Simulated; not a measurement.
# GaH₃ (triplet): PBE, BLYP, r2SCAN, B97M-V, PBE0, B3LYP over vertical spin and charge gaps, def2-QZVPP

Aim: run GaH₃ (triplet) with these functionals over vertical spin and charge gaps, and hold them against the top wave-function level at the same points.

Program: an electronic-structure code, Gaussian basis. Level of theory: def2-QZVPP, all electrons in the functionals. These are calculated values, not measurements.

Plan: PBE, BLYP, r2SCAN, B97M-V, PBE0, B3LYP, at charge 0, triplet; charge 0, singlet; charge 0, quintet; charge 1, doublet; charge 1, quartet.

10 further runs of the same task are left out: 10 set aside as unsound or not needed.

## (1) What is computed

The geometry is a PBE0/def2-TZVP stationary point (not a proven minimum). No spin-orbit coupling is included. The filled d shell of Ga may be among the frozen orbitals whatever the setting's name suggests; the logs give the count.

4 atoms, charge 0, spin multiplicity 3.

Atoms are counted from 1 here; the program's logs count them from 0.

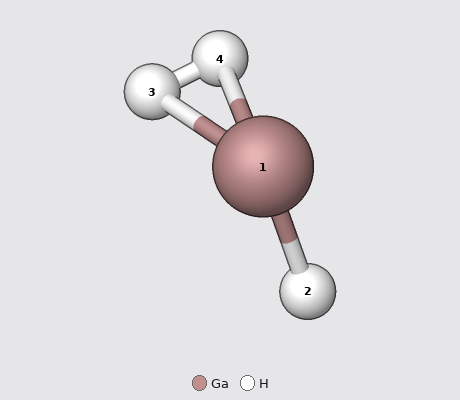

The structure; gallium pink, hydrogen white; atoms are numbered from 1 in the order of the file.

No dispersion term is added; B97M-V holds VV10 nonlocal correlation. B3LYP takes the VWN-RPA correlation.

The geometry shown and the zero of energy belong to the point charge 0, triplet. The yardstick, RCCSD(T), and other wave-function levels (R restricted, U unrestricted, valence and pair active spaces) come from earlier runs.

## (2) PBE, charge 0, triplet

Contents of in.yaml:

```yaml
crystal:
  periodic: [false, false, false]
  atoms:
    - {symbol: Ga, position_ang: [0.000000, 0.027726, -0.045695]}
    - {symbol: H, position_ang: [0.000000, -1.477599, -0.541473]}
    - {symbol: H, position_ang: [0.405418, -0.220158, 1.851181]}
    - {symbol: H, position_ang: [-0.405418, -0.220158, 1.851181]}
basis:
  gaussian: {orbitals: "def2-QZVPP.json"}
magnetization: {spin_polarized: true, initial_magnetization: 2}
hamiltonian: {xc: {name: PBE}}
output: {orbitals: {seedname: orbitals}}
```

Command:

```
> dft run in.yaml --threads 1 --pin off --events-out ev --progress --plain --max-ram 2393MiB
```

What it wrote (excerpt; [...] marks lines left out):

```text
Functional definition: PBE
  name "PBE"
  cite "Perdew, Burke & Ernzerhof, Phys. Rev. Lett. 77, 3865 (1996) doi:10.1103/PhysRevLett.77.3865"
  parent pbe
[...]
707 factors; their error is unknown
[...]
mean field -52416.46850921 eV, -1926.2696885549 hartree, gradient 1.9e-5 eV, S^2 2.002626; 0 other end points of the search recorded, 0 dependent functions left out
reference -52416.46855775 eV, -1926.2696903388 hartree; 18, 16 occupied and 161, 163 virtual orbitals, 707 factors
Total energy: -52416.46855775 eV, -1926.2696903388 hartree
```

Run time: 3.3 s. Hardware: 1 thread of Arm Neoverse V2, shared host.

From the report: ⟨S²⟩ of the determinant 2.003 (pure triplet: 2.00).

## (3) PBE, charge 0, singlet

Changes to in.yaml since step 2:

```diff
@@ -9,3 +9,3 @@
   gaussian: {orbitals: "def2-QZVPP.json"}
-magnetization: {spin_polarized: true, initial_magnetization: 2}
+magnetization: {spin_polarized: true, initial_magnetization: 0}
 hamiltonian: {xc: {name: PBE}}
```

The command is unchanged.

What it wrote (excerpt; [...] marks lines left out):

```text
Functional definition: PBE
  name "PBE"
  cite "Perdew, Burke & Ernzerhof, Phys. Rev. Lett. 77, 3865 (1996) doi:10.1103/PhysRevLett.77.3865"
  parent pbe
[...]
707 factors; their error is unknown
[...]
mean field -52417.45442812 eV, -1926.3059204067 hartree, gradient 5.3e-6 eV, S^2 0.000000; 4 other end points of the search recorded, 0 dependent functions left out
reference -52417.45446797 eV, -1926.3059218711 hartree; 17, 17 occupied and 162, 162 virtual orbitals, 707 factors
Total energy: -52417.45446797 eV, -1926.3059218711 hartree
```

Wall time 8.5 s (1 thread of Arm Neoverse V2, shared host); peak memory 0.29 GiB.

From the report: ⟨S²⟩ of the determinant 0.000 (pure singlet: 0.00).

From charge 0, triplet: -22.7 kcal/mol.

## (4) PBE, charge 0, quintet

Changes to in.yaml since step 3:

```diff
@@ -9,3 +9,3 @@
   gaussian: {orbitals: "def2-QZVPP.json"}
-magnetization: {spin_polarized: true, initial_magnetization: 0}
+magnetization: {spin_polarized: true, initial_magnetization: 4}
 hamiltonian: {xc: {name: PBE}}
```

Same command.

What it wrote (excerpt; [...] marks lines left out):

```text
Functional definition: PBE
  name "PBE"
  cite "Perdew, Burke & Ernzerhof, Phys. Rev. Lett. 77, 3865 (1996) doi:10.1103/PhysRevLett.77.3865"
  parent pbe
[...]
707 factors; their error is unknown
[...]
mean field -52409.23469351 eV, -1926.0038507312 hartree, gradient 3.4e-5 eV, S^2 6.002376; 0 other end points of the search recorded, 0 dependent functions left out
reference -52409.23474383 eV, -1926.0038525807 hartree; 19, 15 occupied and 160, 164 virtual orbitals, 707 factors
Total energy: -52409.23474383 eV, -1926.0038525807 hartree
```

Wall time 3.9 s (1 thread of Arm Neoverse V2, shared host).

From the report: ⟨S²⟩ of the determinant 6.002 (pure quintet: 6.00).

From charge 0, triplet: +166.8 kcal/mol.

## (5) PBE, charge 1, doublet

Changes to in.yaml since step 4:

```diff
@@ -9,3 +9,4 @@
   gaussian: {orbitals: "def2-QZVPP.json"}
-magnetization: {spin_polarized: true, initial_magnetization: 4}
+total_charge: 1
+magnetization: {spin_polarized: true, initial_magnetization: 1}
 hamiltonian: {xc: {name: PBE}}
```

Launched as before.

What it wrote (excerpt; [...] marks lines left out):

```text
Functional definition: PBE
  name "PBE"
  cite "Perdew, Burke & Ernzerhof, Phys. Rev. Lett. 77, 3865 (1996) doi:10.1103/PhysRevLett.77.3865"
  parent pbe
[...]
707 factors; their error is unknown
[...]
mean field -52409.73719414 eV, -1926.0223172888 hartree, gradient 1.7e-5 eV, S^2 0.754284; 0 other end points of the search recorded, 0 dependent functions left out
reference -52409.73723706 eV, -1926.0223188663 hartree; 17, 16 occupied and 162, 163 virtual orbitals, 707 factors
Total energy: -52409.73723706 eV, -1926.0223188663 hartree
```

Run time: 3.2 s. Hardware: 1 thread of Arm Neoverse V2, shared host.

From the report: ⟨S²⟩ of the determinant 0.754 (pure doublet: 0.75).

From charge 0, triplet: +155.2 kcal/mol.

## (6) PBE, charge 1, quartet

Changes to in.yaml since step 5:

```diff
@@ -10,3 +10,3 @@
 total_charge: 1
-magnetization: {spin_polarized: true, initial_magnetization: 1}
+magnetization: {spin_polarized: true, initial_magnetization: 3}
 hamiltonian: {xc: {name: PBE}}
```

The command is unchanged.

What it wrote (excerpt; [...] marks lines left out):

```text
Functional definition: PBE
  name "PBE"
  cite "Perdew, Burke & Ernzerhof, Phys. Rev. Lett. 77, 3865 (1996) doi:10.1103/PhysRevLett.77.3865"
  parent pbe
[...]
707 factors; their error is unknown
[...]
mean field -52404.00381616 eV, -1925.8116195342 hartree, gradient 5.4e-6 eV, S^2 3.752352; 0 other end points of the search recorded, 0 dependent functions left out
reference -52404.00387001 eV, -1925.8116215132 hartree; 18, 15 occupied and 161, 164 virtual orbitals, 707 factors
Total energy: -52404.00387001 eV, -1925.8116215132 hartree
```

Run time: 3.3 s. Hardware: 1 thread of Arm Neoverse V2, shared host.

From the report: ⟨S²⟩ of the determinant 3.752 (pure quartet: 3.75).

From charge 0, triplet: +287.4 kcal/mol.

## (7) BLYP, charge 0, triplet

Changes to in.yaml since step 6:

```diff
@@ -9,5 +9,3 @@
   gaussian: {orbitals: "def2-QZVPP.json"}
-total_charge: 1
-magnetization: {spin_polarized: true, initial_magnetization: 3}
-hamiltonian: {xc: {name: PBE}}
-output: {orbitals: {seedname: orbitals}}
+magnetization: {spin_polarized: true, initial_magnetization: 2}
+hamiltonian: {xc: {name: BLYP}}
```

The command is unchanged.

What it wrote (excerpt; [...] marks lines left out):

```text
Functional definition: BLYP
  name "BLYP"
  cite "Becke, Phys. Rev. A 38, 3098 (1988) doi:10.1103/PhysRevA.38.3098"
  cite "Lee, Yang & Parr, Phys. Rev. B 37, 785 (1988) doi:10.1103/PhysRevB.37.785"
[...]
707 factors; their error is unknown
[...]
mean field -52426.38680954 eV, -1926.6341793692 hartree, gradient 1.5e-5 eV, S^2 2.002561; 0 other end points of the search recorded, 0 dependent functions left out
reference -52426.38709852 eV, -1926.6341899891 hartree; 18, 16 occupied and 161, 163 virtual orbitals, 707 factors
Total energy: -52426.38709852 eV, -1926.6341899891 hartree
```

Run time: 2.9 s. Hardware: 1 thread of Arm Neoverse V2, shared host.

From the report: ⟨S²⟩ of the determinant 2.003 (pure triplet: 2.00).

## (8) BLYP, charge 0, singlet

Changes to in.yaml since step 7:

```diff
@@ -9,3 +9,3 @@
   gaussian: {orbitals: "def2-QZVPP.json"}
-magnetization: {spin_polarized: true, initial_magnetization: 2}
+magnetization: {spin_polarized: true, initial_magnetization: 0}
 hamiltonian: {xc: {name: BLYP}}
```

Same command.

What it wrote (excerpt; [...] marks lines left out):

```text
Functional definition: BLYP
  name "BLYP"
  cite "Becke, Phys. Rev. A 38, 3098 (1988) doi:10.1103/PhysRevA.38.3098"
  cite "Lee, Yang & Parr, Phys. Rev. B 37, 785 (1988) doi:10.1103/PhysRevB.37.785"
[...]
707 factors; their error is unknown
[...]
mean field -52427.56650379 eV, -1926.6775323332 hartree, gradient 1.1e-5 eV, S^2 0.000000; 4 other end points of the search recorded, 0 dependent functions left out
reference -52427.56678525 eV, -1926.6775426768 hartree; 17, 17 occupied and 162, 162 virtual orbitals, 707 factors
Total energy: -52427.56678525 eV, -1926.6775426768 hartree
```

It took 9 s on 1 thread of Arm Neoverse V2, shared host; peak memory 0.28 GiB.

From the report: ⟨S²⟩ of the determinant 0.000 (pure singlet: 0.00).

From charge 0, triplet: -27.2 kcal/mol.

## (9) BLYP, charge 0, quintet

Changes to in.yaml since step 8:

```diff
@@ -9,3 +9,3 @@
   gaussian: {orbitals: "def2-QZVPP.json"}
-magnetization: {spin_polarized: true, initial_magnetization: 0}
+magnetization: {spin_polarized: true, initial_magnetization: 4}
 hamiltonian: {xc: {name: BLYP}}
```

Same command.

What it wrote (excerpt; [...] marks lines left out):

```text
Functional definition: BLYP
  name "BLYP"
  cite "Becke, Phys. Rev. A 38, 3098 (1988) doi:10.1103/PhysRevA.38.3098"
  cite "Lee, Yang & Parr, Phys. Rev. B 37, 785 (1988) doi:10.1103/PhysRevB.37.785"
[...]
707 factors; their error is unknown
[...]
mean field -52418.80634359 eV, -1926.3556023837 hartree, gradient 3.6e-5 eV, S^2 6.001963; 3 other end points of the search recorded, 0 dependent functions left out
reference -52418.80662692 eV, -1926.3556127960 hartree; 19, 15 occupied and 160, 164 virtual orbitals, 707 factors
Total energy: -52418.80662692 eV, -1926.3556127960 hartree
```

Run time: 11 s. Hardware: 1 thread of Arm Neoverse V2, shared host; peak memory 0.29 GiB.

From the report: ⟨S²⟩ of the determinant 6.002 (pure quintet: 6.00).

From charge 0, triplet: +174.8 kcal/mol.

## (10) BLYP, charge 1, doublet

Changes to in.yaml since step 9:

```diff
@@ -9,3 +9,4 @@
   gaussian: {orbitals: "def2-QZVPP.json"}
-magnetization: {spin_polarized: true, initial_magnetization: 4}
+total_charge: 1
+magnetization: {spin_polarized: true, initial_magnetization: 1}
 hamiltonian: {xc: {name: BLYP}}
```

The command is unchanged.

What it wrote (excerpt; [...] marks lines left out):

```text
Functional definition: BLYP
  name "BLYP"
  cite "Becke, Phys. Rev. A 38, 3098 (1988) doi:10.1103/PhysRevA.38.3098"
  cite "Lee, Yang & Parr, Phys. Rev. B 37, 785 (1988) doi:10.1103/PhysRevB.37.785"
[...]
707 factors; their error is unknown
[...]
mean field -52419.85066461 eV, -1926.3939804735 hartree, gradient 2.1e-5 eV, S^2 0.754258; 0 other end points of the search recorded, 0 dependent functions left out
reference -52419.85093992 eV, -1926.3939905910 hartree; 17, 16 occupied and 162, 163 virtual orbitals, 707 factors
Total energy: -52419.85093992 eV, -1926.3939905910 hartree
```

Run time: 3.9 s. Hardware: 1 thread of Arm Neoverse V2, shared host.

From the report: ⟨S²⟩ of the determinant 0.754 (pure doublet: 0.75).

From charge 0, triplet: +150.7 kcal/mol.

## (11) BLYP, charge 1, quartet

Changes to in.yaml since step 10:

```diff
@@ -10,3 +10,3 @@
 total_charge: 1
-magnetization: {spin_polarized: true, initial_magnetization: 1}
+magnetization: {spin_polarized: true, initial_magnetization: 3}
 hamiltonian: {xc: {name: BLYP}}
```

Same command.

What it wrote (excerpt; [...] marks lines left out):

```text
Functional definition: BLYP
  name "BLYP"
  cite "Becke, Phys. Rev. A 38, 3098 (1988) doi:10.1103/PhysRevA.38.3098"
  cite "Lee, Yang & Parr, Phys. Rev. B 37, 785 (1988) doi:10.1103/PhysRevB.37.785"
[...]
707 factors; their error is unknown
[...]
mean field -52413.84528909 eV, -1926.1732869937 hartree, gradient 5.6e-5 eV, S^2 3.752210; 0 other end points of the search recorded, 0 dependent functions left out
reference -52413.84558426 eV, -1926.1732978411 hartree; 18, 15 occupied and 161, 164 virtual orbitals, 707 factors
Total energy: -52413.84558426 eV, -1926.1732978411 hartree
```

Wall time 3.9 s (1 thread of Arm Neoverse V2, shared host).

From the report: ⟨S²⟩ of the determinant 3.752 (pure quartet: 3.75).

From charge 0, triplet: +289.2 kcal/mol.

## (12) r2SCAN, charge 0, triplet

Changes to in.yaml since step 11:

```diff
@@ -9,4 +9,3 @@
   gaussian: {orbitals: "def2-QZVPP.json"}
-total_charge: 1
-magnetization: {spin_polarized: true, initial_magnetization: 3}
-hamiltonian: {xc: {name: BLYP}}
+magnetization: {spin_polarized: true, initial_magnetization: 2}
+hamiltonian: {xc: {name: r2SCAN}}
```

Same command.

What it wrote (excerpt; [...] marks lines left out):

```text
Functional definition: r2SCAN
  name "r2SCAN"
  cite "Furness, Kaplan, Ning, Perdew & Sun, J. Phys. Chem. Lett. 11, 8208 (2020) doi:10.1021/acs.jpclett.0c02405"
  cite "Furness, Kaplan, Ning, Perdew & Sun, J. Phys. Chem. Lett. 11, 9248 (2020) doi:10.1021/acs.jpclett.0c03077"
  parent r2scan
[...]
707 factors; their error is unknown
[...]
mean field -52424.27477848 eV, -1926.5565636594 hartree, gradient 4.8e-5 eV, S^2 2.006019; 0 other end points of the search recorded, 0 dependent functions left out
reference -52424.27479957 eV, -1926.5565644345 hartree; 18, 16 occupied and 161, 163 virtual orbitals, 707 factors
Total energy: -52424.27479957 eV, -1926.5565644345 hartree
```

Run time: 8.5 s. Hardware: 1 thread of Arm Neoverse V2, shared host.

From the report: ⟨S²⟩ of the determinant 2.006 (pure triplet: 2.00).

## (13) r2SCAN, charge 0, singlet

Changes to in.yaml since step 12:

```diff
@@ -9,3 +9,3 @@
   gaussian: {orbitals: "def2-QZVPP.json"}
-magnetization: {spin_polarized: true, initial_magnetization: 2}
+magnetization: {spin_polarized: true, initial_magnetization: 0}
 hamiltonian: {xc: {name: r2SCAN}}
```

Same command.

What it wrote (excerpt; [...] marks lines left out):

```text
Functional definition: r2SCAN
  name "r2SCAN"
  cite "Furness, Kaplan, Ning, Perdew & Sun, J. Phys. Chem. Lett. 11, 8208 (2020) doi:10.1021/acs.jpclett.0c02405"
  cite "Furness, Kaplan, Ning, Perdew & Sun, J. Phys. Chem. Lett. 11, 9248 (2020) doi:10.1021/acs.jpclett.0c03077"
  parent r2scan
[...]
707 factors; their error is unknown
[...]
mean field -52425.03496920 eV, -1926.5845001530 hartree, gradient 1.0e-5 eV, S^2 0.083669; 7 other end points of the search recorded, 0 dependent functions left out
reference -52425.03498912 eV, -1926.5845008850 hartree; 17, 17 occupied and 162, 162 virtual orbitals, 707 factors
Total energy: -52425.03498912 eV, -1926.5845008850 hartree
```

It took 42 s on 1 thread of Arm Neoverse V2, shared host; peak memory 0.36 GiB.

From the report: ⟨S²⟩ of the determinant 0.084 (pure singlet: 0.00).

From charge 0, triplet: -17.5 kcal/mol.

## (14) r2SCAN, charge 0, quintet

Changes to in.yaml since step 13:

```diff
@@ -9,3 +9,3 @@
   gaussian: {orbitals: "def2-QZVPP.json"}
-magnetization: {spin_polarized: true, initial_magnetization: 0}
+magnetization: {spin_polarized: true, initial_magnetization: 4}
 hamiltonian: {xc: {name: r2SCAN}}
```

Same command.

What it wrote (excerpt; [...] marks lines left out):

```text
Functional definition: r2SCAN
  name "r2SCAN"
  cite "Furness, Kaplan, Ning, Perdew & Sun, J. Phys. Chem. Lett. 11, 8208 (2020) doi:10.1021/acs.jpclett.0c02405"
  cite "Furness, Kaplan, Ning, Perdew & Sun, J. Phys. Chem. Lett. 11, 9248 (2020) doi:10.1021/acs.jpclett.0c03077"
  parent r2scan
[...]
707 factors; their error is unknown
[...]
mean field -52417.13639861 eV, -1926.2942330377 hartree, gradient 2.6e-5 eV, S^2 6.004551; 0 other end points of the search recorded, 0 dependent functions left out
reference -52417.13642217 eV, -1926.2942339037 hartree; 19, 15 occupied and 160, 164 virtual orbitals, 707 factors
Total energy: -52417.13642217 eV, -1926.2942339037 hartree
```

Run time: 8.5 s. Hardware: 1 thread of Arm Neoverse V2, shared host.

From the report: ⟨S²⟩ of the determinant 6.005 (pure quintet: 6.00).

From charge 0, triplet: +164.6 kcal/mol.

## (15) r2SCAN, charge 1, doublet

Changes to in.yaml since step 14:

```diff
@@ -9,3 +9,4 @@
   gaussian: {orbitals: "def2-QZVPP.json"}
-magnetization: {spin_polarized: true, initial_magnetization: 4}
+total_charge: 1
+magnetization: {spin_polarized: true, initial_magnetization: 1}
 hamiltonian: {xc: {name: r2SCAN}}
```

The command is unchanged.

What it wrote (excerpt; [...] marks lines left out):

```text
Functional definition: r2SCAN
  name "r2SCAN"
  cite "Furness, Kaplan, Ning, Perdew & Sun, J. Phys. Chem. Lett. 11, 8208 (2020) doi:10.1021/acs.jpclett.0c02405"
  cite "Furness, Kaplan, Ning, Perdew & Sun, J. Phys. Chem. Lett. 11, 9248 (2020) doi:10.1021/acs.jpclett.0c03077"
  parent r2scan
[...]
707 factors; their error is unknown
[...]
mean field -52417.40016846 eV, -1926.3039264009 hartree, gradient 3.9e-5 eV, S^2 0.760232; 0 other end points of the search recorded, 0 dependent functions left out
reference -52417.40018345 eV, -1926.3039269519 hartree; 17, 16 occupied and 162, 163 virtual orbitals, 707 factors
Total energy: -52417.40018345 eV, -1926.3039269519 hartree
```

Run time: 9 s. Hardware: 1 thread of Arm Neoverse V2, shared host.

From the report: ⟨S²⟩ of the determinant 0.760 (pure doublet: 0.75).

From charge 0, triplet: +158.5 kcal/mol.

## (16) r2SCAN, charge 1, quartet

Changes to in.yaml since step 15:

```diff
@@ -10,3 +10,3 @@
 total_charge: 1
-magnetization: {spin_polarized: true, initial_magnetization: 1}
+magnetization: {spin_polarized: true, initial_magnetization: 3}
 hamiltonian: {xc: {name: r2SCAN}}
```

The command is unchanged.

What it wrote (excerpt; [...] marks lines left out):

```text
Functional definition: r2SCAN
  name "r2SCAN"
  cite "Furness, Kaplan, Ning, Perdew & Sun, J. Phys. Chem. Lett. 11, 8208 (2020) doi:10.1021/acs.jpclett.0c02405"
  cite "Furness, Kaplan, Ning, Perdew & Sun, J. Phys. Chem. Lett. 11, 9248 (2020) doi:10.1021/acs.jpclett.0c03077"
  parent r2scan
[...]
707 factors; their error is unknown
[...]
mean field -52411.88255708 eV, -1926.1011579226 hartree, gradient 8.5e-5 eV, S^2 3.754052; 0 other end points of the search recorded, 0 dependent functions left out
reference -52411.88257764 eV, -1926.1011586782 hartree; 18, 15 occupied and 161, 164 virtual orbitals, 707 factors
Total energy: -52411.88257764 eV, -1926.1011586782 hartree
```

It took 7.5 s on 1 thread of Arm Neoverse V2, shared host.

From the report: ⟨S²⟩ of the determinant 3.754 (pure quartet: 3.75).

From charge 0, triplet: +285.8 kcal/mol.

## (17) B97M-V, charge 0, triplet

Changes to in.yaml since step 16:

```diff
@@ -9,4 +9,3 @@
   gaussian: {orbitals: "def2-QZVPP.json"}
-total_charge: 1
-magnetization: {spin_polarized: true, initial_magnetization: 3}
-hamiltonian: {xc: {name: r2SCAN}}
+magnetization: {spin_polarized: true, initial_magnetization: 2}
+hamiltonian: {xc: {name: B97M-V}}
```

The command is unchanged.

What it wrote (excerpt; [...] marks lines left out):

```text
Functional definition: B97M-V
  name "B97M-V"
  cite "Mardirossian & Head-Gordon, J. Chem. Phys. 142, 074111 (2015) doi:10.1063/1.4907719"
  cite "Becke, J. Chem. Phys. 107, 8554 (1997) doi:10.1063/1.475007"
  cite "Vydrov & Van Voorhis, J. Chem. Phys. 133, 244103 (2010) doi:10.1063/1.3521275"
  # Of w^i u^j: cxij and so on, Table III.
[...]
  gx(w, u) = cx00 + cx01*u + cx02*u^2 + (cx10 + cx11*u)*w
[...]
  gos(w, u) = cos00 + cos01*u + cos03*u^3 + cos10*w + cos32*w^3*u^2
[...]
      + integral(e_c_pw_mod_opposite_spin*gos(b97_w_opposite, b97_u_opposite)) + vv10(b, c)
707 factors; their error is unknown
[...]
mean field -52414.26916094 eV, -1926.1888639970 hartree, gradient 4.8e-5 eV, S^2 2.002357; 0 other end points of the search recorded, 0 dependent functions left out
reference -52414.26922955 eV, -1926.1888665181 hartree; 18, 16 occupied and 161, 163 virtual orbitals, 707 factors
Total energy: -52414.26922955 eV, -1926.1888665181 hartree
```

Run time: 14 s. Hardware: 1 thread of Arm Neoverse V2, shared host; peak memory 0.26 GiB.

From the report: ⟨S²⟩ of the determinant 2.002 (pure triplet: 2.00).

## (18) B97M-V, charge 0, singlet

Changes to in.yaml since step 17:

```diff
@@ -9,3 +9,3 @@
   gaussian: {orbitals: "def2-QZVPP.json"}
-magnetization: {spin_polarized: true, initial_magnetization: 2}
+magnetization: {spin_polarized: true, initial_magnetization: 0}
 hamiltonian: {xc: {name: B97M-V}}
```

Launched as before.

What it wrote (excerpt; [...] marks lines left out):

```text
Functional definition: B97M-V
  name "B97M-V"
  cite "Mardirossian & Head-Gordon, J. Chem. Phys. 142, 074111 (2015) doi:10.1063/1.4907719"
  cite "Becke, J. Chem. Phys. 107, 8554 (1997) doi:10.1063/1.475007"
  cite "Vydrov & Van Voorhis, J. Chem. Phys. 133, 244103 (2010) doi:10.1063/1.3521275"
  # Of w^i u^j: cxij and so on, Table III.
[...]
  gx(w, u) = cx00 + cx01*u + cx02*u^2 + (cx10 + cx11*u)*w
[...]
  gos(w, u) = cos00 + cos01*u + cos03*u^3 + cos10*w + cos32*w^3*u^2
[...]
      + integral(e_c_pw_mod_opposite_spin*gos(b97_w_opposite, b97_u_opposite)) + vv10(b, c)
707 factors; their error is unknown
[...]
mean field -52415.39506038 eV, -1926.2302400381 hartree, gradient 3.3e-6 eV, S^2 0.000000; 4 other end points of the search recorded, 0 dependent functions left out
reference -52415.39511961 eV, -1926.2302422147 hartree; 17, 17 occupied and 162, 162 virtual orbitals, 707 factors
Total energy: -52415.39511961 eV, -1926.2302422147 hartree
```

It took 54 s on 1 thread of Arm Neoverse V2, shared host; peak memory 0.4 GiB.

From the report: ⟨S²⟩ of the determinant 0.000 (pure singlet: 0.00).

From charge 0, triplet: -26.0 kcal/mol.

(Part 1 of 2 ends here.)
